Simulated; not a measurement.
# Magnetic order of Co against temperature

Cobalt (Co), hexagonal, space group P6₃/mmc (No. 194), with a = 2.507 Å and c = 4.070 Å. Exchange couplings were computed with PBEsol (a plane-wave cutoff of 420 eV and 18 × 18 × 10 k-points), in the ferromagnetic state. A classical Heisenberg model with these couplings (pairs out to 7.5 Å, 512 spins in a periodic cell) was then sampled by Monte Carlo. The order parameter is 1 when all spins follow the pattern of the state that the couplings come from.

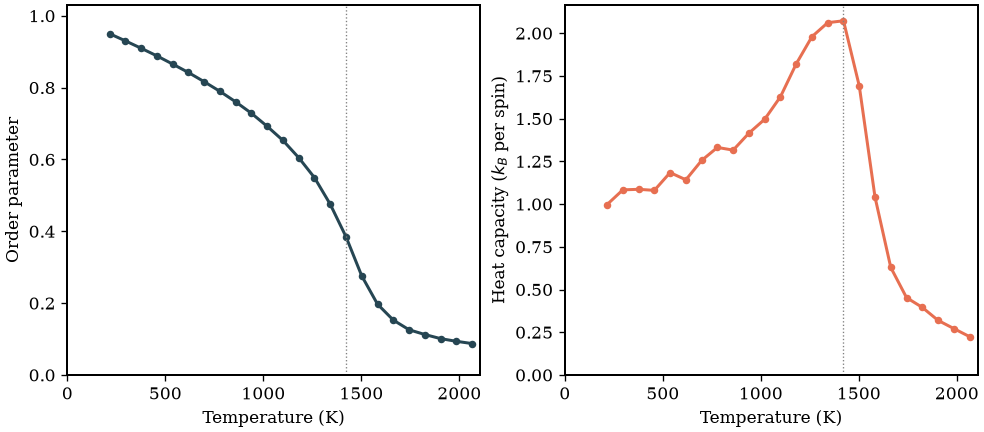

The heat capacity is highest at 1422 K, and the order parameter falls through one half at 1315 K. Mean-field theory with the same couplings gives 1796 K, 26 % more: it leaves out fluctuations, and the small cell moves the peak down by a few per cent too. Above the transition the order parameter doesn't drop to zero, because the cell holds only 512 spins. In experiment too, the crystal is a ferromagnet.

Cost of the run (SCF, exchange couplings and bands, from a saved state, PBEsol, spin-polarised, Co, 2 atoms, k-mesh 18×18×10, cutoff 420 eV): 69 min of wall time on 4 threads of Arm Neoverse N1, shared host. The earlier runs whose files it reads are not counted.
